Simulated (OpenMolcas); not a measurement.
**Fe³⁺: multiconfigurational calculation**

System: Fe³⁺, among 6 point charges of −1.2 e at 1.93 Å, trigonal prism (D3h), axial distortion 1.11, whose field is part of the energies.
Method: state-averaged SS-CASPT2, IPEA shift 0.25, imaginary shift 0.1 hartree, closed shells 3s 3p correlated, active space 5 electrons in the shell 3d, basis ANO-RCC-VDZP, DKH2 scalar Hamiltonian, spin-orbit coupling by RASSI with atomic mean-field integrals (OpenMolcas).

Key numbers:

| quantity | value |
| --- | --- |
| outcome | converged |
| energy of the lowest spin-free term | −1275.66541 hartree |
| energy of the lowest spin-orbit level | −1275.66556 hartree |
| CASPT2 correlation energy | −0.2633 hartree |
| largest spread among components of a term | 30.8 cm⁻¹ |
| lowest reference weight | 0.950 |
| hardware | 1 thread of Arm Neoverse V2, 24 GiB of memory available, shared host |
| wall time | 7.9 s |

Remarks:

Limits: point charges lack covalency, field too small at true ligand charges; small active space favours high spin, ground spin may be wrong.

Input file:
```
&GATEWAY
Coord
1

Fe 0.0 0.0 0.0
Basis=ANO-RCC-VDZP
Group=NoSym
NoMove
AngMom=0.0 0.0 0.0
AMFI
XField
6 Angstrom 0
1.571263 0.000000 1.120729 -1.200000
-0.785631 1.360753 1.120729 -1.200000
-0.785631 -1.360753 1.120729 -1.200000
1.571263 0.000000 -1.120729 -1.200000
-0.785631 1.360753 -1.120729 -1.200000
-0.785631 -1.360753 -1.120729 -1.200000
&SEWARD
&RASSCF
FileOrb=start.orb
Symmetry=1
Spin=6
nActEl=5 0 0
Inactive=9
Ras2=5
CIRoot=1 1 1
SDav=1
CIMx=300
Iter=120 100
PrWF=0.3
OrbListing=Nothing
MaxOrb=0
>>> COPY $Project.JobIph JOB001
&RASSCF
FileOrb=start.orb
Symmetry=1
Spin=4
nActEl=5 0 0
Inactive=9
Ras2=5
CIRoot=24 24 1
SDav=24
CIMx=300
Iter=120 100
PrWF=0.3
OrbListing=Nothing
MaxOrb=0
>>> COPY $Project.JobIph JOB002
&RASSCF
FileOrb=start.orb
Symmetry=1
Spin=2
nActEl=5 0 0
Inactive=9
Ras2=5
CIRoot=75 75 1
SDav=75
CIMx=300
Iter=120 100
PrWF=0.3
OrbListing=Nothing
MaxOrb=0
>>> COPY $Project.JobIph JOB003
&RASSI
NrOfJobIphs=3 1 24 75
1
1 2 3 4 5 6 7 8 9 10 11 12 13 14 15 16 17 18 19 20 21 22 23 24
1 2 3 4 5 6 7 8 9 10 11 12 13 14 15 16 17 18 19 20 21 22 23 24 25 26 27
28 29 30 31 32 33 34 35 36 37 38 39 40 41 42 43 44 45 46 47 48 49 50 51
52 53 54 55 56 57 58 59 60 61 62 63 64 65 66 67 68 69 70 71 72 73 74 75
IphNames
JOB001
JOB002
JOB003
EJob
SpinOrbit
DIPRint=1.0
SOCoupling=1000.0
Subsets=2
Property=9
'ANGMOM' 1 'ANGMOM' 2 'ANGMOM' 3 'MLTPL  1' 1 'MLTPL  1' 2 'MLTPL  1' 3
'AMFI' 1 'AMFI' 2 'AMFI' 3
SOProperty=3
'ANGMOM' 1 'ANGMOM' 2 'ANGMOM' 3
>>> COPY JOB001 $Project.JobIph
&CASPT2
Multistate=1 1
Frozen=5
IPEA=0.25
Imaginary=0.1
MaxIter=60
WThr=0.0 0.3 0.05
PrWF=0.5
NoMix
>>> COPY JOB002 $Project.JobIph
&CASPT2
Multistate=24 1 2 3 4 5 6 7 8 9 10 11 12 13 14 15 16 17 18 19 20 21 22
23 24
NoMult
Frozen=5
IPEA=0.25
Imaginary=0.1
MaxIter=60
WThr=0.0 0.3 0.05
PrWF=0.5
NoMix
>>> COPY JOB003 $Project.JobIph
&CASPT2
Multistate=75 1 2 3 4 5 6 7 8 9 10 11 12 13 14 15 16 17 18 19 20 21 22
23 24 25 26 27 28 29 30 31 32 33 34 35 36 37 38 39 40 41 42 43 44 45 46
47 48 49 50 51 52 53 54 55 56 57 58 59 60 61 62 63 64 65 66 67 68 69 70
71 72 73 74 75
NoMult
Frozen=5
IPEA=0.25
Imaginary=0.1
MaxIter=60
WThr=0.0 0.3 0.05
PrWF=0.5
NoMix
```

The file start.orb holds starting orbitals from an earlier step. A driver script formed the levels outside the program, from RASSI's spin-orbit matrix and the CASPT2 energies (for multi-state variants, the effective Hamiltonian), averaged over the components of each term or state. The log and the time are those of the CASPT2 step.

Run as:
```bash
OMP_NUM_THREADS=1 MOLCAS_MEM=1689 MOLCAS_PROJECT=a pymolcas a.inp > a.log  # once for each step of the input, in one work folder
```

Log (extracts):
```
--- CASPT2 ---
Orbital specifications:
      -----------------------

      Symmetry species                           1
                                                 a
      Frozen orbitals                            5
      Inactive orbitals                          4
      Active orbitals                            5
      Secondary orbitals                        20
      Deleted orbitals                           0
      Number of basis functions                 34
Type of calculation                        SS-CASPT2
      Fock operator                              state-specific
      IPEA shift                                 0.25
      Real shift                                 0.00
      Imaginary shift                            0.10
      The input orbitals will be transformed to quasi-canonical
Reference energy:       -1275.4021409099
      E2 (Non-variational):      -0.2631938922
      Shift correction:          -0.0000738132
      E2 (Variational):          -0.2632677054
      Total energy:           -1275.6654086153
      Residual norm:              0.0000000438
      Reference weight:           0.96136
      Contributions to the CASPT2 correlation energy
      Active & Virtual Only:         -0.0517470460
      One Inactive Excited:          -0.1357004785
      Two Inactive Excited:          -0.0757463676
::    CASPT2 Root  1     Total energy:  -1275.66540862
--- CASPT2 ---
Orbital specifications:
      -----------------------

      Symmetry species                           1
                                                 a
      Frozen orbitals                            5
      Inactive orbitals                          4
      Active orbitals                            5
      Secondary orbitals                        20
      Deleted orbitals                           0
      Number of basis functions                 34
Type of calculation                        SS-CASPT2
      Fock operator                              state-specific
      IPEA shift                                 0.25
      Real shift                                 0.00
      Imaginary shift                            0.10
      The input orbitals will be transformed to quasi-canonical
Reference energy:       -1275.2338360202
      E2 (Non-variational):      -0.2750601403
      Shift correction:          -0.0000881934
      E2 (Variational):          -0.2751483337
      Total energy:           -1275.5089843540
      Residual norm:              0.0000002646
      Reference weight:           0.95837
      Contributions to the CASPT2 correlation energy
      Active & Virtual Only:         -0.0557300713
      One Inactive Excited:          -0.1437159802
      Two Inactive Excited:          -0.0756140889
Reference energy:       -1275.2338360164
      E2 (Non-variational):      -0.2750604236
      Shift correction:          -0.0000882055
      E2 (Variational):          -0.2751486291
      Total energy:           -1275.5089846455
      Residual norm:              0.0000002647
      Reference weight:           0.95837
      Contributions to the CASPT2 correlation energy
      Active & Virtual Only:         -0.0557303578
      One Inactive Excited:          -0.1437159726
      Two Inactive Excited:          -0.0756140931
::    CASPT2 Root  1     Total energy:  -1275.50898435
::    CASPT2 Root  2     Total energy:  -1275.50898465
::    CASPT2 Root  3     Total energy:  -1275.50809082
::    CASPT2 Root  4     Total energy:  -1275.50817973
::    CASPT2 Root  5     Total energy:  -1275.50705448
::    CASPT2 Root  6     Total energy:  -1275.50738710
::    CASPT2 Root  7     Total energy:  -1275.50737532
::    CASPT2 Root  8     Total energy:  -1275.50722017
::    CASPT2 Root  9     Total energy:  -1275.50719600
::    CASPT2 Root 10     Total energy:  -1275.49352057
::    CASPT2 Root 11     Total energy:  -1275.48888429
::    CASPT2 Root 12     Total energy:  -1275.48888448
::    CASPT2 Root 13     Total energy:  -1275.47586626
::    CASPT2 Root 14     Total energy:  -1275.47613279
::    CASPT2 Root 15     Total energy:  -1275.47613295
::    CASPT2 Root 16     Total energy:  -1275.47602321
::    CASPT2 Root 17     Total energy:  -1275.47603743
::    CASPT2 Root 18     Total energy:  -1275.40917539
::    CASPT2 Root 19     Total energy:  -1275.40904026
::    CASPT2 Root 20     Total energy:  -1275.40636491
::    CASPT2 Root 21     Total energy:  -1275.40637494
::    CASPT2 Root 22     Total energy:  -1275.40603890
::    CASPT2 Root 23     Total energy:  -1275.40603898
::    CASPT2 Root 24     Total energy:  -1275.40594287
--- CASPT2 ---
Orbital specifications:
      -----------------------

      Symmetry species                           1
                                                 a
      Frozen orbitals                            5
      Inactive orbitals                          4
      Active orbitals                            5
      Secondary orbitals                        20
      Deleted orbitals                           0
      Number of basis functions                 34
Type of calculation                        SS-CASPT2
      Fock operator                              state-specific
      IPEA shift                                 0.25
      Real shift                                 0.00
      Imaginary shift                            0.10
      The input orbitals will be transformed to quasi-canonical
Reference energy:       -1275.1614519012
      E2 (Non-variational):      -0.2743987521
      Shift correction:          -0.0000879864
      E2 (Variational):          -0.2744867385
      Total energy:           -1275.4359386397
      Residual norm:              0.0000001344
      Reference weight:           0.95843
      Contributions to the CASPT2 correlation energy
      Active & Virtual Only:         -0.0531486170
      One Inactive Excited:          -0.1529125556
      Two Inactive Excited:          -0.0683375796
Reference energy:       -1275.1614519012
      E2 (Non-variational):      -0.2743461145
      Shift correction:          -0.0000878628
      E2 (Variational):          -0.2744339773
      Total energy:           -1275.4358858785
      Residual norm:              0.0000001338
      Reference weight:           0.95845
      Contributions to the CASPT2 correlation energy
      Active & Virtual Only:         -0.0531324829
      One Inactive Excited:          -0.1528799911
      Two Inactive Excited:          -0.0683336405
::    CASPT2 Root  1     Total energy:  -1275.43593864
::    CASPT2 Root  2     Total energy:  -1275.43588588
::    CASPT2 Root  3     Total energy:  -1275.43646536
::    CASPT2 Root  4     Total energy:  -1275.43646531
::    CASPT2 Root  5     Total energy:  -1275.43557477
::    CASPT2 Root  6     Total energy:  -1275.43556094
::    CASPT2 Root  7     Total energy:  -1275.43528343
::    CASPT2 Root  8     Total energy:  -1275.43526394
::    CASPT2 Root  9     Total energy:  -1275.43489732
::    CASPT2 Root 10     Total energy:  -1275.43479952
::    CASPT2 Root 11     Total energy:  -1275.43389101
::    CASPT2 Root 12     Total energy:  -1275.43596753
::    CASPT2 Root 13     Total energy:  -1275.43594720
::    CASPT2 Root 14     Total energy:  -1275.42191797
::    CASPT2 Root 15     Total energy:  -1275.42191801
::    CASPT2 Root 16     Total energy:  -1275.42178793
::    CASPT2 Root 17     Total energy:  -1275.42174745
::    CASPT2 Root 18     Total energy:  -1275.42105641
::    CASPT2 Root 19     Total energy:  -1275.41403744
::    CASPT2 Root 20     Total energy:  -1275.41402055
::    CASPT2 Root 21     Total energy:  -1275.41440086
::    CASPT2 Root 22     Total energy:  -1275.41154653
::    CASPT2 Root 23     Total energy:  -1275.41168667
::    CASPT2 Root 24     Total energy:  -1275.40986686
::    CASPT2 Root 25     Total energy:  -1275.40986693
::    CASPT2 Root 26     Total energy:  -1275.39050516
::    CASPT2 Root 27     Total energy:  -1275.38978913
::    CASPT2 Root 28     Total energy:  -1275.38987109
::    CASPT2 Root 29     Total energy:  -1275.38974729
::    CASPT2 Root 30     Total energy:  -1275.38974742
```

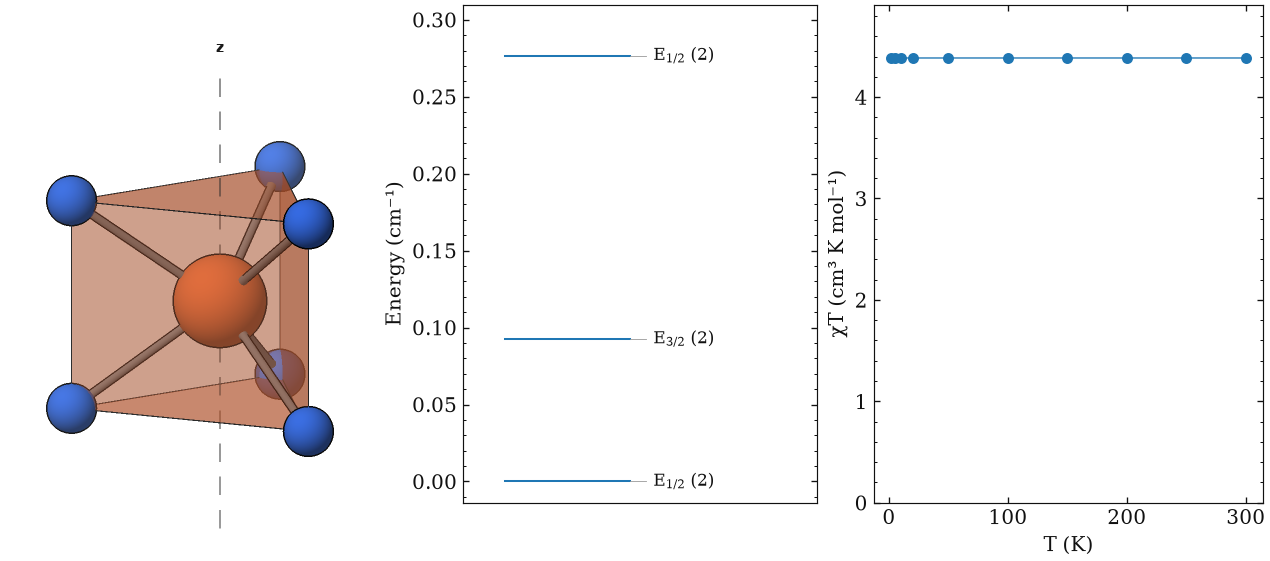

*Fe³⁺ (3d⁵) among 6 point charges of −1.2 e at 1.93 Å, arranged as: trigonal prism (D3h), axial distortion 1.11, with its levels and susceptibility. Labels give the representation in O, Td, D4 or D3 as the site allows (double group for half-integer spin) where it could be assigned and, in brackets, the degeneracy; spin-free states, where drawn, share the zero of the spin-orbit levels. Powder susceptibility by Van Vleck's formula.*

The ground level is E₁/₂, a Kramers doublet, 100 % from states of spin multiplicity 6. Its principal g values are 2.00, 6.01 and 6.01, easy-plane. The next level lies at 0.093 cm⁻¹ (E₃/₂). χT is 4.38 cm³ K mol⁻¹ at 2 K and 4.39 at 300 K, an effective moment of 5.92 μB.
